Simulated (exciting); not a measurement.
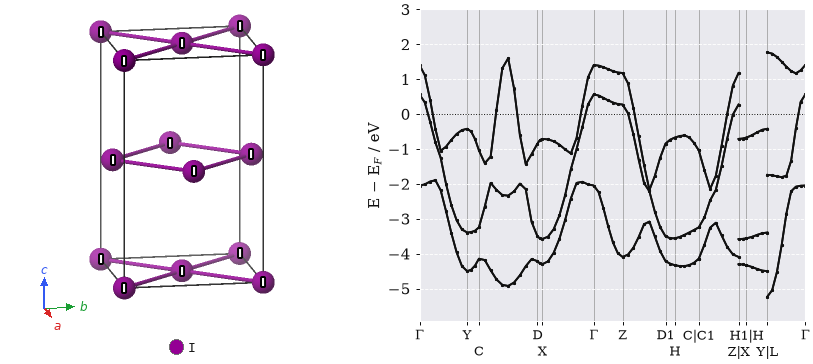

Band structure, beside the structure. Energies are counted from the Fermi level. The path has few k points, so lines between them are rough.

Structure: I, space group Fmmm, 1 atom in the primitive cell; a = 4.57 Å, b = 4.48 Å, c = 3.23 Å, α = 70.58°, β = 67.69°, γ = 41.73°.

Method: PBE, all-electron LAPW+lo, shipped species files, valence relativity iora*, spin-orbit coupling, no magnetisation, 7×7×7 k mesh, Fermi-Dirac smearing of 0.05 eV (exciting).

Question: Is there a gap at the Fermi level?

Answer: A metal: bands cross the Fermi level along this path.

The k mesh is thin for a metal, so its Fermi level is uncertain by some hundredths of an eV. Bands are joined in order of energy, so crossings between the computed points show as kinks or gaps. In reduced coordinates of the cell that was run, Y is (0.5, 0, 0.5), C is (0.5, 0.114, 0.614), D is (0.05, 0.5, 0.55), X is (0, 0.5, 0.5), Z is (0.5, 0.5, 0), D1 is (0.95, 0.5, 0.45), H is (0.862, 0.362, 0.5), C1 is (0.5, 0.886, 0.386), H1 is (0.138, 0.638, 0.5) and L is (0.5, 0.5, 0.5).

Cost: the PBE band structure with spin-orbit coupling behind this needed 3.9 min of wall time on one thread of Arm Neoverse V2. Command: `OMP_NUM_THREADS=1 exciting_smp`. The host was shared with other jobs, which can slow a run.
